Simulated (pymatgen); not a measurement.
# X-ray and neutron powder patterns of MgSiP₂

MgSiP₂, tetragonal, space group I4̄2d (No. 122); a = 5.721 Å and c = 10.095 Å. Both patterns were computed from this one structure by kinematic theory, for X-rays of 1.39222 Å and neutrons of 2.0775 Å (nuclear scattering alone). The axis d doesn’t depend on the wavelength, so lines of the same planes stand at the same place.

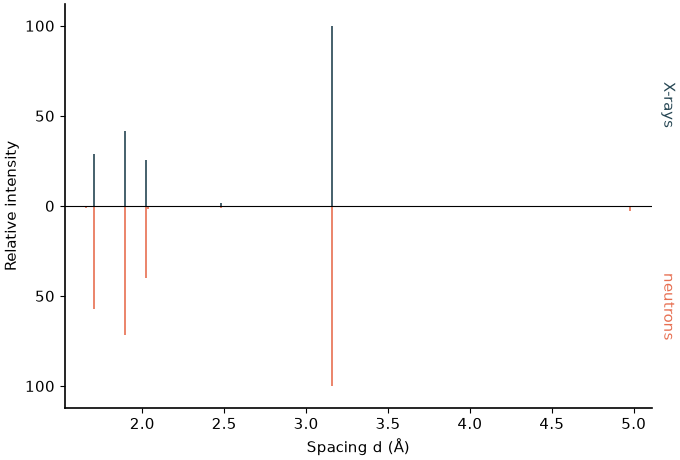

(112), at d = 3.157 Å, is the strongest line with both in the range shown. (204) goes from 42 % with X-rays to 72 % with neutrons. X-rays scatter from electrons, so P with 15 of them outweighs Mg with 12, and the atoms' scattering falls off towards small d. Neutrons scatter from nuclei, without such a fall-off, and with scattering lengths that have nothing to do with the number of electrons: 5.1 fm for P, 4.1 fm for Si and 5.4 fm for Mg. The X-ray pattern was computed with the atoms at rest, the neutron pattern with B factors of 1.2 to 1.4 Å². Both patterns are scaled to their strongest line in the range shown; lines under about 1 % are missing.

What the underlying runs cost (pymatgen, MgSiP2), all on 1 thread of Arm Neoverse V2, shared host:

| run | wall time |
| --- | --- |
| X-ray powder pattern | 1.3 s |
| neutron powder pattern | 1.3 s |
